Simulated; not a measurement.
# Charge state −1 of Ge_B in BP (F-43m), part 2 of 2

Wanted: the geometry of Ge_B at charge −1 in BP (F-43m), and the states that it brings. We take a cell of 54 host atoms with 1 B taken out and 1 Ge put in.

Plane-wave PAW DFT, r2SCAN; relaxation and single points of a defect supercell at fixed charge in a uniform background.

So far: Starting point; Relaxation, r2SCAN.

## Step 3: Levels and charges at this geometry

Level of this step: plane-wave PAW DFT, r2SCAN; single point of a charged defect supercell on the structure relaxed with r2SCAN; PAW set soft_1.

This run also reports how far each state near the gap is spread.

Contents of qm1.point/input.yaml:

```yaml
crystal:
  checkpoint: "../qm1.relax.run"
  host: checkpoint
total_charge: -1
basis:
  ecutwfc: 500
  xc_grid: 2
hamiltonian:
  xc: r2scan
  pseudopotentials: { kind: paw, paw: { folder: soft_1 } }
kpoints:
  mp_grid: { grid: [2, 2, 2], shift: [0.5, 0.5, 0.5] }
scf:
  occupations: { method: fixed }
  max_iter: 60
output:
  forces: true
  eigenvalues: true
  charged_corrections:
    epsilon: 9.31
    static_epsilon: 9.42
    defect_position: [0.666667, 0.333333, 0.666667]
  eigenstates: { localisation: true }
  populations: true
  band_densities: [{ bands: [v1, v1] }, { bands: [c1, c1] }]
  write_density: true
  write_potential: true
  volumetric_format: npy
checkpoint:
  read: "../qm1.relax.run"
  write: "../qm1.point.run"
  compress: false
  write_wavefunctions: false
  write_every: 100000
```

On the command line:

```
$ dft run input.yaml --threads 4 --pin off --max-ram 7536MiB --backend cpu --events-out ev --progress --plain --runs-dir out
```

Numbers of over 12 decimals in the logs are rounded to 6 here.

What it wrote:

```text
[...]
Warning: at least one further symmetry operation maps every atom of the structure, as the run holds it, onto an atom to within 4.10e-5 (fractional), and is not used: no operation is sought that the atoms, as the run holds them, miss by more than 2.00e-5, [...]
crystal.checkpoint: the structure is that of <dir>, a `relax` run, at its step 5: its result, under r2scan at a charge of -1 e; 54 atoms read, 0 with a starting moment; crystal.structure_sha256 for this input is
[...]
Crystal: 54 atoms, lattice volume = 630.129 Å³
Basis set: ecut = 500 eV, 16049 PW (Γ), exchange–correlation on 144×144×144 points (8 copies of the dense FFT grid, shifted against one another)
Bands: 168, of which v1, the nominal top of the filled ones, is band 114 counted from 1 (113 counted from 0)
Symmetry: 1 space group operations
[...]
k-points: 4 of 8 (time reversal used)
[...]
SCF iter   1: F=—  HF=-28882.296622 eV  |F-HF|=—  |Δ(HF+E_count)|=         —  Δρ=1.60e-6  dr2=1.26e-8  dr2_τ=1.94e-10  ethr=1.74e-11  ⟨swp⟩=3.0  Hψ=1589  notcnv=0
[...]
SCF iter   2: F=-28882.296622 eV  HF=-28882.296622 eV  |F-HF|=2.35e-9  |Δ(HF+E_count)|=   3.42e-9  Δρ=1.00e-6  dr2=5.04e-9  dr2_τ=5.70e-11  ethr=5.51e-12  ⟨swp⟩=8.8  Hψ=3175  notcnv=0
SCF 1 converged in 2 iterations: F = -28882.296622 eV  dr2 = 5.04e-9
[...]
SCF converged after 2 iterations
Free energy (F): -28882.296622 eV
[...]
Internal energy: -28882.296622 eV  (E = F + TS)
E sigma→0 (E₀):  -28882.296622 eV
Fermi energy:    11.037479 eV
[...]
--- Forces (eV/Å), atoms counted from 1 ---
  atom   1  B      0.00013809    -0.00016032    -0.00072432
  atom   2  P      0.00312590     0.00126599    -0.00078767
  [... 2 atoms left out ...]
  atom   5  B     -0.00199377     0.00091773    -0.00019411
  [... 5 atoms left out ...]
  atom  11  B     -0.00228030     0.00116890     0.00248236
  [... 10 atoms left out ...]
  atom  22  P     -0.00521325    -0.00473124    -0.00212074
  [... 1 atom left out ...]
  atom  24  P     -0.00368584    -0.00253671     0.00263786
  atom  25  B      0.00031005     0.00035471    -0.00059523
  [... 2 atoms left out ...]
  atom  28  P     -0.00119339     0.00034004    -0.00051056
  [... 8 atoms left out ...]
  atom  37  B      0.00013576     0.00058906     0.00020201
  [... 2 atoms left out ...]
  atom  40  P      0.00218886    -0.00213626    -0.00125683
  [... 2 atoms left out ...]
  atom  43  B      0.00066923     0.00293469     0.00003374
  [... 3 atoms left out ...]
  atom  47  Ge     0.00837714     0.01157655     0.00801608
  [... 7 atoms left out ...]
  max |Σ_I F_I| component: 4.02e-3 eV/Å
--- Charged-cell corrections in eV (Makov–Payne, q = -1.000 e, ε = 9.310 of the electrons, 9.420 with the ions) ---
[...]
E_corr1          = +0.260537  (monopole, q²α_M/2εL)
  F Makov-Payne    = n/a  (the rows are of the electrons' constant alone; dft place-levels tells what screens the charge)
[...]
--- Band table (eV) ---
[...]
[... further k-points left out ...]
--- Löwdin populations: 54 sites ---
  site symbol       q [e]
     0      B      3.6606
     1      P      4.2964
  [... 2 atoms left out ...]
     4      B      3.6711
  [... 5 atoms left out ...]
    10      B      3.6748
  [... 10 atoms left out ...]
    21      P      4.4084
  [... 1 atom left out ...]
    23      P      4.4030
    24      B      3.6713
  [... 2 atoms left out ...]
    27      P      4.4030
  [... 8 atoms left out ...]
    36      B      3.6712
  [... 2 atoms left out ...]
    39      P      4.4031
  [... 2 atoms left out ...]
    42      B      3.6748
  [... 3 atoms left out ...]
    46     Ge     13.8965
  [... 7 atoms left out ...]
  spilling = 0.009379 (of n_electrons = 228.000000)
--- Band densities, each state counted as filled ---
  window                                       electrons  max residual (eV)  cut levels
  bands: [v1, v1]                               2.000000             3.5e-9           0
  bands: [c1, c1]                               2.000000             3.1e-5           1
```

It took 28 s on 4 threads of Arm Neoverse V1, shared host; peak memory 2.7 GiB; 1.8 min of CPU time.

From eigenstates.tsv, first k-point; energies on the run's zero. The participation number counts the atoms that a state is spread over, of 54; bands count from 0.

```
spin  band  energy (eV)  occupation  participation  largest share on  share
both   108        8.306        2.00           47.2               P28   0.04
both   109        8.306        2.00           47.2               P40   0.04
both   110        8.484        2.00           52.7              Ge47   0.03
both   111        9.240        2.00           52.3               B51   0.03
both   112        9.240        2.00           52.3                B9   0.03
both   113       11.015        2.00           46.4              Ge47   0.05
both   114       11.237        0.00           52.4              Ge47   0.03
both   115       11.237        0.00           52.4              Ge47   0.03
both   116       11.543        0.00           50.3               P24   0.03
both   117       11.543        0.00           50.3               P28   0.03
both   118       11.566        0.00           48.5              Ge47   0.05
```

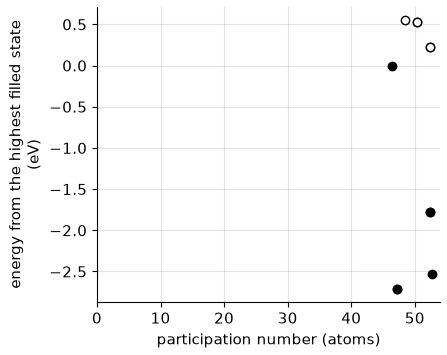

States next to the filling edge at the first k-point: energy against spread. Filled marks are occupied, open marks empty.

Under r2SCAN at the first k-point of a 2×2×2 shifted mesh, the highest filled state is spread over 46 of 54 atoms, and the lowest empty one, 0.22 eV above it, is spread over 52 of 54 atoms.

Löwdin populations of the atoms near the centre, and their excess over far atoms of the same element, which can also hold differences between inequivalent host sites (the log counts sites from 0):

```
atom  distance from the centre (Å)  electrons  excess
Ge47                          0.01     13.896       -
 P24                          2.20      4.403   0.098
 P22                          2.20      4.408   0.104
 P40                          2.20      4.403   0.098
 P28                          2.21      4.403   0.098
 B43                          3.24      3.675   0.017
 B37                          3.24      3.671   0.013
 B11                          3.24      3.675   0.017
```

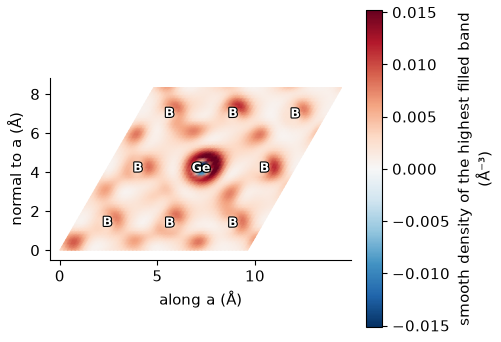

Smooth density of the highest filled band in the ac plane at fractional y = 0.333, through the centre, with atoms of B and Ge within 0.45 Å of it.

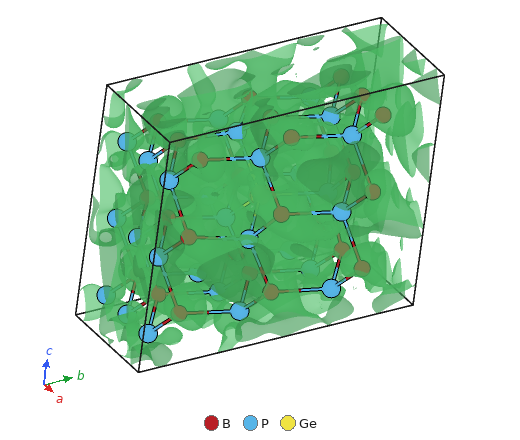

Surfaces of smooth density of the highest filled band = ±0.0039 Å⁻³, which hold about 50 % of the integral of its size. The two colours are the two signs.

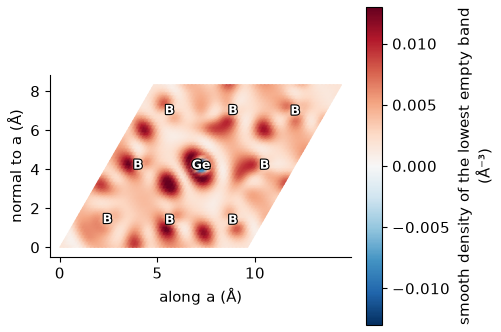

Smooth density of the lowest empty band in the ac plane at fractional y = 0.333, through the centre, with atoms of B and Ge within 0.45 Å of it.

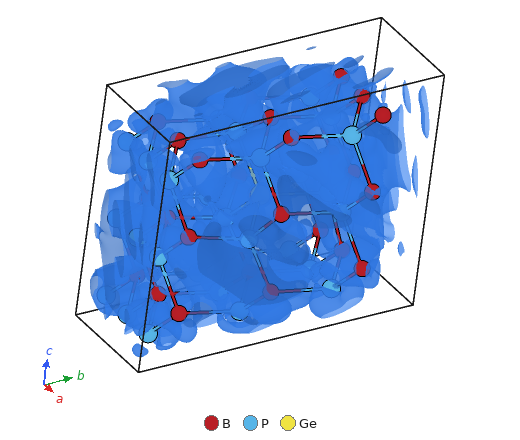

Surfaces of smooth density of the lowest empty band = ±0.0037 Å⁻³, which hold about 50 % of the integral of its size. The two colours are the two signs.

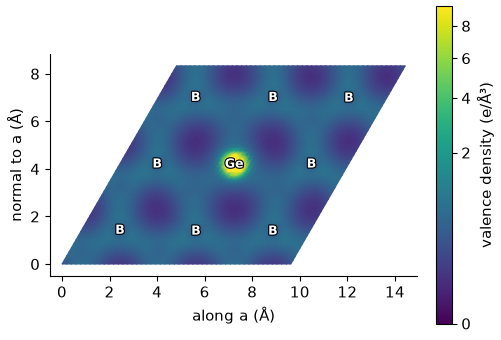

Valence density in the ac plane at fractional y = 0.333, through the centre, with atoms of B and Ge within 0.45 Å of it. It is the smooth field of the valence electrons, not physical close to the nuclei. The colour scale is stretched toward low values.

From the caveats of place-levels on the r2SCAN run of this state at a 2×2×2 shifted mesh, each cut to its opening words:

- charge −1: it parts from the run at its places by a charge that spreads by about 2.8 Å along one vector (1.4 Å or more is wide), by its potential at epsilon 9.31, taken [...]
- charge −1: a band-filling correction moves a carrier to the host's band edge, which changes its energy by -0.267 eV

## Step 4: Results

- charge: −1
- total moment: none, the run has no spin polarisation
- energy gained in the first finished relaxation of this state as set up: 4.84 eV, from the randomly displaced start
- largest displacement from the ideal sites: 0.24 Å
- neighbours of Ge47: P 2.20, P 2.20, P 2.20, P 2.21, B 3.23, B 3.24, B 3.24, B 3.25, B 3.25, B 3.25, B 3.25, B 3.25, B 3.25, B 3.25 Å
- move of Ge47 off its site: 0.01 Å
- highest filled state at the first k-point: spread over 46 of 54 atoms
- lowest empty state at the first k-point: 0.22 eV above it, spread over 52 of 54 atoms

**Reading.** At charge −1 the cell relaxes by 4.84 eV from its start (a figure that depends in part on that start) in its first finished relaxation; after the last one (r2SCAN) atoms stand up to 0.24 Å from the ideal sites; at the first k-point the highest filled state is spread over 46 of 54 atoms and the lowest empty one lies 0.22 eV above it. place-levels (r2SCAN) holds charge −1 at 0 μB (lowest) and 2 μB (0.63 eV over the lowest), and puts (0/−1) at 1.44 eV (with band filling) above the valence top, with a gap of 1.41 eV. The energy fell by 4.842 eV from the randomly displaced start; against the sites as typed, P24 ends farthest off, by 0.24 Å, once the mean shift is taken out. Against a neutral run at the same places, place-levels reads the difference in charge as wide (2.79 Å where it is widest against the cell, wide from 1.36 Å); the carrier so read can be that of either run. Under r2SCAN at a 2×2×2 shifted mesh, the place-levels run that reads this state adds a band-filling term of -0.27 eV, which it does where it finds carriers beyond a band edge of the host. Limits: r2SCAN makes the gap too small and tends to spread out bound carriers.

[Logs are printed without paths, hosts, clocks, repeated set-up lines and the standing remarks that a program may print on its own settings, such as how far it seeks lower states.]

[Hosts, paths, dates, database ids (printed as entryN), source tags and the programs' standing remarks are cut or masked in the printed files.]

[A defect's name tells the site on which it was built; relaxed atoms can leave that site.]

[For some hosts the program warned that the k-mesh of the response run may be too coarse for force constants and the static dielectric constant; such warnings are not shown here.]
